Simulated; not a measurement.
# AlN (P6_3mc): Sr_Al, q = −1, part 2 of 2

One charge state (−1) of a substitutional impurity in AlN (P6_3mc), run in a cell of 72 host atoms with 1 Al taken out and 1 Sr put in.

Plane-wave PAW DFT, r2SCAN; relaxation and single points of a defect supercell at fixed charge in a uniform background.

So far: The starting structure; Relaxation, r2SCAN.

## Step 2: Relaxation, r2SCAN (continued)

Level of this step: plane-wave PAW DFT, r2SCAN; relaxation of all atoms of a defect supercell at fixed charge in a uniform background; PAW set soft_1.

Relaxation path:

```tsv
step	energy less that of the first step (eV)	largest force component (eV/Å)
1	0.0000	13.3916
2	-6.7674	5.1099
3	-9.0090	0.6132
4	-8.9138	1.8061
5	-9.1180	0.1097
6	-9.1248	0.2317
7	-9.1258	0.2063
8	-9.1315	0.0137
9	-9.1315	0.0136
```

Relaxation step 4 was tried and not accepted.

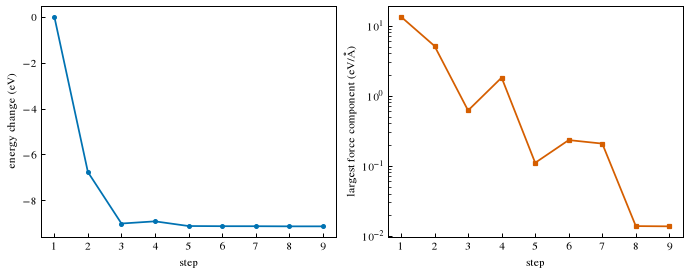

Energy and largest force along the relaxation.

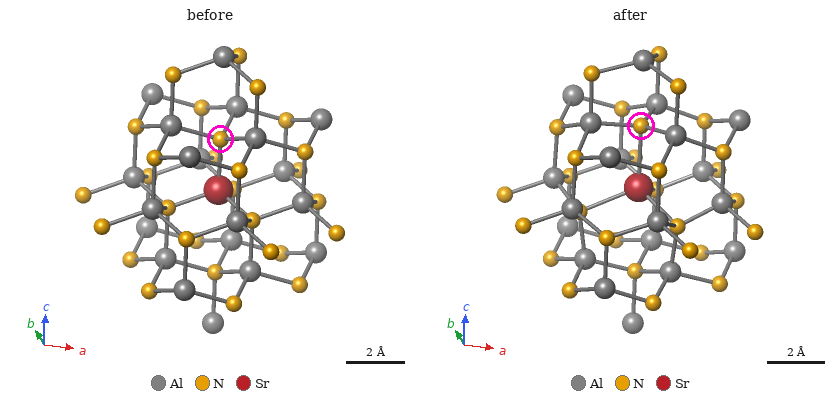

Before and after: the atoms that start within 5 Å of the centre. N40, which moves most, is ringed if it is among them.

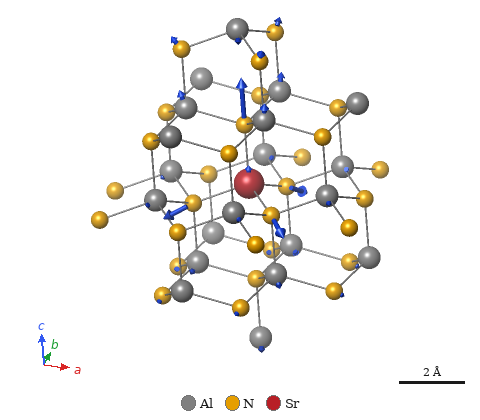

Displacements in the relaxation from the typed sites near the centre, exaggerated, the mean shift taken out; the longest in the cell stands for 0.52 Å.

The atoms that moved most (Å, from the sites as typed, ahead of the random displacement, the mean shift of all atoms taken out):

```tsv
atom	dx	dy	dz	length
N40	0.002	-0.001	0.520	0.520
N35	0.273	-0.159	-0.158	0.354
N43	-0.004	0.316	-0.157	0.353
N11	-0.275	-0.155	-0.157	0.352
Al37	0.030	-0.017	0.122	0.127
Al13	-0.031	-0.017	0.121	0.126
Al45	-0.001	0.036	0.121	0.126
N15	-0.062	-0.032	0.094	0.117
```

The largest force component ends at 0.0136 eV/Å, within the tolerance of 0.02 eV/Å. The energy fell by 9.13 eV, counted from the randomly displaced start.

Neighbours of Sr34 at the end:

```tsv
atom	distance (Å)
N35	2.260
N43	2.271
N11	2.272
N40	2.334
Al37	3.113
Al45	3.120
Al13	3.121
Al58	3.132
Al26	3.132
Al66	3.136
Al2	3.138
Al42	3.145
Al10	3.145
N36	3.171
```

## Step 3: Single point

Defect states can disperse in a cell of this size, so the energy is taken again at a 2×2×2 shifted mesh, on the relaxed structure. This run also reports how far each state near the gap is spread.

The sampling is now a 2×2×2 shifted mesh.

Contents of qm1.point/input.yaml:

```yaml
crystal:
  checkpoint: "../qm1.relax.run"
  host: checkpoint
total_charge: -1
basis:
  ecutwfc: 500
  xc_grid: 2
hamiltonian:
  xc: r2scan
  pseudopotentials: { kind: paw, paw: { folder: soft_1 } }
kpoints:
  mp_grid: { grid: [2, 2, 2], shift: [0.5, 0.5, 0.5] }
scf:
  occupations: { method: fermi_dirac, width: 0.01 }
  max_iter: 100
output:
  forces: true
  eigenvalues: true
  charged_corrections:
    epsilon: [4.49, 4.49, 4.72]
    static_epsilon: [8.15, 8.15, 9.65]
    defect_position: [0.444444, 0.555556, 0.499602]
  eigenstates: { localisation: true }
  populations: true
  band_densities: [{ bands: [v1, v1] }, { bands: [c1, c1] }]
  write_density: true
  write_potential: true
  volumetric_format: npy
  elf: true
checkpoint:
  read: "../qm1.relax.run"
  write: "../qm1.point.run"
  compress: false
  write_wavefunctions: false
  write_every: 100000
```

Started as:

```bash
$ dft run input.yaml --threads 4 --pin off --max-ram 7536MiB --backend cpu --events-out ev --progress --plain --runs-dir out
```

Numbers of over 12 decimals in the logs are rounded to 6 here.

What it wrote:

```text
[...]
crystal.checkpoint: the structure is that of <dir>, a `relax` run, at its step 9: its result, under r2scan at a charge of -1 e; 72 atoms read, 0 with a starting moment; crystal.structure_sha256 for this input is
[...]
Crystal: 72 atoms, lattice volume = 748.907 Å³
Basis set: ecut = 500 eV, 18913 PW (Γ), exchange–correlation on 144×144×150 points (8 copies of the dense FFT grid, shifted against one another)
Bands: 220, of which v1, the nominal top of the filled ones, is band 148 counted from 1 (147 counted from 0)
Symmetry: 1 space group operations
[...]
k-points: 4 of 8 (time reversal used)
[...]
SCF iter   6: F=-36425.849118 eV  HF=-36425.849118 eV  |F-HF|=1.03e-8  |Δ(HF+E_count)|=   3.62e-7  Δρ=2.71e-6  dr2=3.97e-8  dr2_τ=4.27e-9  ethr=3.38e-11  ⟨swp⟩=12.0  Hψ=6810  notcnv=0
SCF 1 converged in 6 iterations: F = -36425.849118 eV  dr2 = 3.97e-8
[...]
SCF converged after 6 iterations
Free energy (F): -36425.849118 eV
[...]
Internal energy: -36425.849118 eV  (E = F + TS)
E sigma→0 (E₀):  -36425.849118 eV
Fermi energy:    10.324406 eV
[...]
--- Forces (eV/Å), atoms counted from 1 ---
  atom   1  Al     0.02141890    -0.01476073    -0.02962867
  atom   2  Al     0.00481340     0.01226042    -0.00771569
  [... 7 atoms left out ...]
  atom  10  Al    -0.03872408     0.01545015    -0.00944731
  atom  11  N      0.06587591    -0.02171007     0.03223899
  [... 14 atoms left out ...]
  atom  26  Al    -0.02958449     0.02325341    -0.03196218
  [... 7 atoms left out ...]
  atom  34  Sr    -0.11145261     0.05418737    -0.08224260
  atom  35  N      0.09009517    -0.03896946     0.01543111
  atom  36  N     -0.06603593     0.02911047     0.02541062
  [... 3 atoms left out ...]
  atom  40  N     -0.05106712     0.02283967     0.08735591
  [... 1 atom left out ...]
  atom  42  Al    -0.03563295     0.01973005    -0.00779074
  atom  43  N      0.06120926    -0.03855680     0.02955298
  [... 29 atoms left out ...]
  max |Σ_I F_I| component: 2.35e-2 eV/Å
[...]
F Makov-Payne    = n/a  (the rows are of the electrons' constant alone; dft place-levels tells what screens the charge)
[...]
--- Band table (eV) ---
[...]
[... further k-points left out ...]
--- Löwdin populations: 72 sites ---
  site symbol       q [e]
     0     Al      1.8698
     1     Al      1.9127
  [... 7 atoms left out ...]
     9     Al      1.9120
    10      N      6.2075
  [... 14 atoms left out ...]
    25     Al      1.9128
  [... 7 atoms left out ...]
    33     Sr      8.0745
    34      N      6.2094
    35      N      6.0632
  [... 3 atoms left out ...]
    39      N      6.1772
  [... 1 atom left out ...]
    41     Al      1.9120
    42      N      6.2077
  [... 29 atoms left out ...]
  spilling = 0.009254 (of n_electrons = 296.000000)
--- Band densities, each state counted as filled ---
  window                                       electrons  max residual (eV)  cut levels
  bands: [v1, v1]                               2.000000             2.0e-9           0
  bands: [c1, c1]                               2.000000             1.3e-4           0
```

It took 83 s on 4 threads of Arm Neoverse V1, shared host; peak memory 4 GiB; 5.5 min of CPU time.

The column dr2 measures how far the density is from self-consistency, as an energy; F and HF (Harris–Foulkes) agree once it is small.

Under r2SCAN at a 2×2×2 shifted mesh the largest force component on this structure is 0.11 eV/Å, so it isn't at rest in these settings.

States next to the filling edge at the first k-point, on the run's own zero (eigenstates.tsv). The participation number counts the atoms that a state is spread over, of 72; bands count from 0.

```tsv
spin	band	energy (eV)	occupation	participation	largest share on	share
both	142	6.834	2.00	32.7	N43	0.09
both	143	6.909	2.00	32.2	N11	0.08
both	144	7.367	2.00	10.1	N35	0.21
both	145	7.520	2.00	7.2	N40	0.32
both	146	7.883	2.00	8.4	N43	0.22
both	147	7.992	2.00	6.2	N35	0.32
both	148	12.987	0.00	53.2	Sr34	0.05
both	149	13.081	0.00	54.1	Sr34	0.05
both	150	13.218	0.00	58.5	Al53	0.03
both	151	13.256	0.00	62.6	Al1	0.03
both	152	13.382	0.00	57.8	Sr34	0.05
```

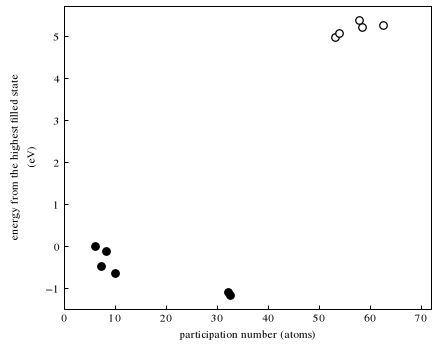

States next to the filling edge at the first k-point: energy against spread. Filled marks are occupied, open marks empty.

Under r2SCAN at the first k-point of a 2×2×2 shifted mesh, the highest filled state is spread over 6 of 72 atoms, and the lowest empty one, 5.00 eV above it, is spread over 53 of 72 atoms.

Löwdin populations of the atoms near the centre, and their excess over far atoms of the same element, which can also hold differences between inequivalent host sites (the log counts sites from 0):

```tsv
atom	distance from the centre (Å)	electrons	excess
Sr34	0.08	8.075	-
N11	2.24	6.208	0.126
N35	2.24	6.209	0.128
N43	2.24	6.208	0.127
N40	2.42	6.177	0.096
N36	3.09	6.063	-0.018
Al2	3.13	1.913	0.045
Al10	3.13	1.912	0.044
```

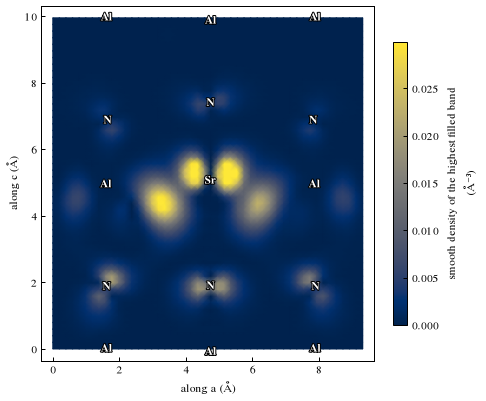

Smooth density of the highest filled band in the ac plane at fractional y = 0.556, through the centre, with atoms of Al and N and Sr within 0.45 Å of it.

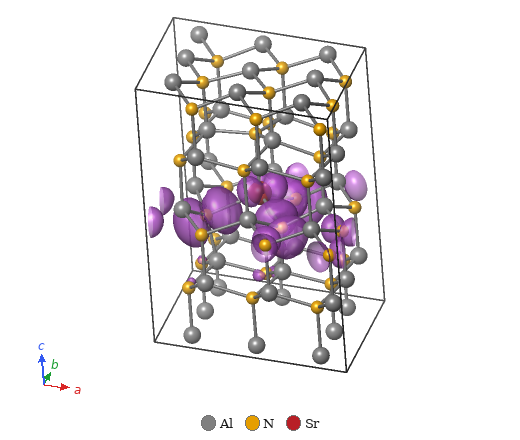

Surface of smooth density of the highest filled band = 0.02 Å⁻³, which holds about 70 % of the integral of its size.

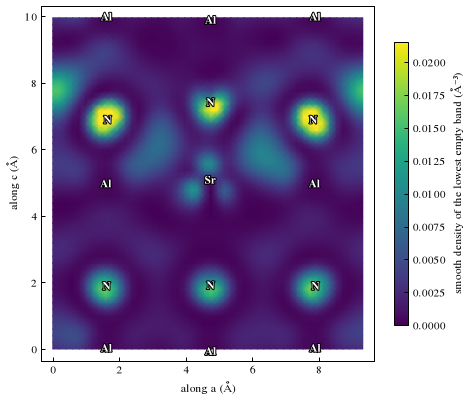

Smooth density of the lowest empty band in the ac plane at fractional y = 0.556, through the centre, with atoms of Al and N and Sr within 0.45 Å of it.

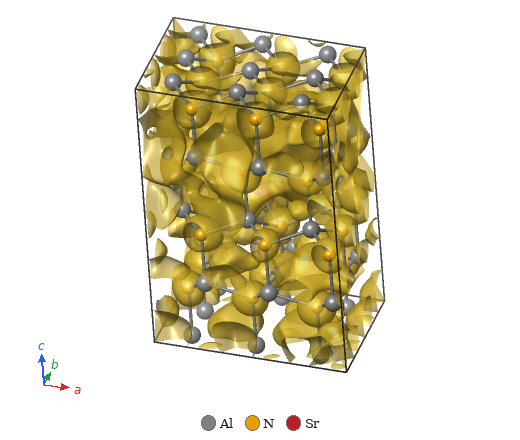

Surface of smooth density of the lowest empty band = 0.0024 Å⁻³, which holds about 70 % of the integral of its size.

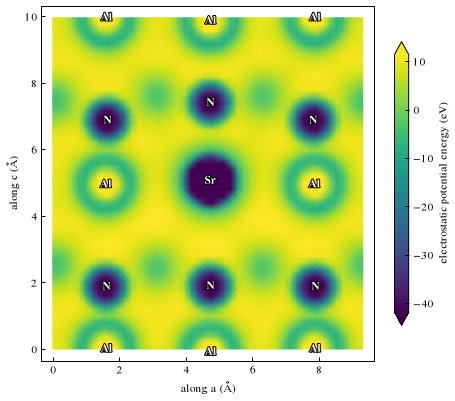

Electrostatic potential energy in the ac plane at fractional y = 0.556, through the centre, with atoms of Al and N and Sr within 0.45 Å of it. With pseudopotentials it is smooth inside the atoms' cores, unlike the true potential.

From the caveats of place-levels on the r2SCAN run of this state at a 2×2×2 shifted mesh, each cut to its opening words:

- charge −1: it parts from the run at its places by a charge that spreads by about 1.5 Å along one vector (1.4 Å or more is wide), by its potential at epsilon [4.49, 4.49, [...]
- charge −1: its displacements don't fall off away from the defect: farther atoms stand 0.026 Å off the host's places

## Step 4: Summary of results

| Quantity | Value |
| --- | --- |
| charge | −1 |
| total moment | none, the run has no spin polarisation |
| energy gained in the first finished relaxation of this state as set up | 9.13 eV, from the randomly displaced start |
| largest displacement from the ideal sites | 0.52 Å |
| neighbours of Sr34 | N 2.26, N 2.27, N 2.27, N 2.33, Al 3.11, Al 3.12, Al 3.12, Al 3.13, Al 3.13, Al 3.14, Al 3.14, Al 3.14, Al 3.14, N 3.17 Å |
| move of Sr34 off its site | 0.09 Å |
| highest filled state at the first k-point | spread over 6 of 72 atoms |
| lowest empty state at the first k-point | 5.00 eV above it, spread over 53 of 72 atoms |

In words: At charge −1 the cell relaxes by 9.13 eV from its start (a figure that depends in part on that start) in its first finished relaxation; after the last one (r2SCAN) atoms stand up to 0.52 Å from the ideal sites; at the first k-point the highest filled state is spread over 6 of 72 atoms and the lowest empty one lies 5.00 eV above it. place-levels (r2SCAN) holds charge −1 at 0 μB, and puts (0/−1) at 1.10 eV above the valence top, with a gap of 4.88 eV. The energy fell by 9.132 eV from the randomly displaced start; against the sites as typed, N40 ends farthest off, by 0.52 Å, once the mean shift is taken out. Against a neutral run at the same places, place-levels reads the difference in charge as wide (1.51 Å where it is widest against the cell, wide from 1.40 Å); the carrier so read can be that of either run. What this leaves open: r2SCAN makes the gap too small and tends to spread out bound carriers; force components of up to 0.11 eV/Å remain in a run at the final settings.

[Logs are printed without paths, hosts, clocks, repeated set-up lines and the standing remarks that a program may print on its own settings, such as how far it seeks lower states.]

[Hosts, paths, dates, database ids (printed as entryN), source tags and the programs' standing remarks are cut or masked in the printed files.]

[A defect's name tells the site on which it was built; relaxed atoms can leave that site.]

[For some hosts the program warned that the k-mesh of the response run may be too coarse for force constants and the static dielectric constant; such warnings are not shown here.]
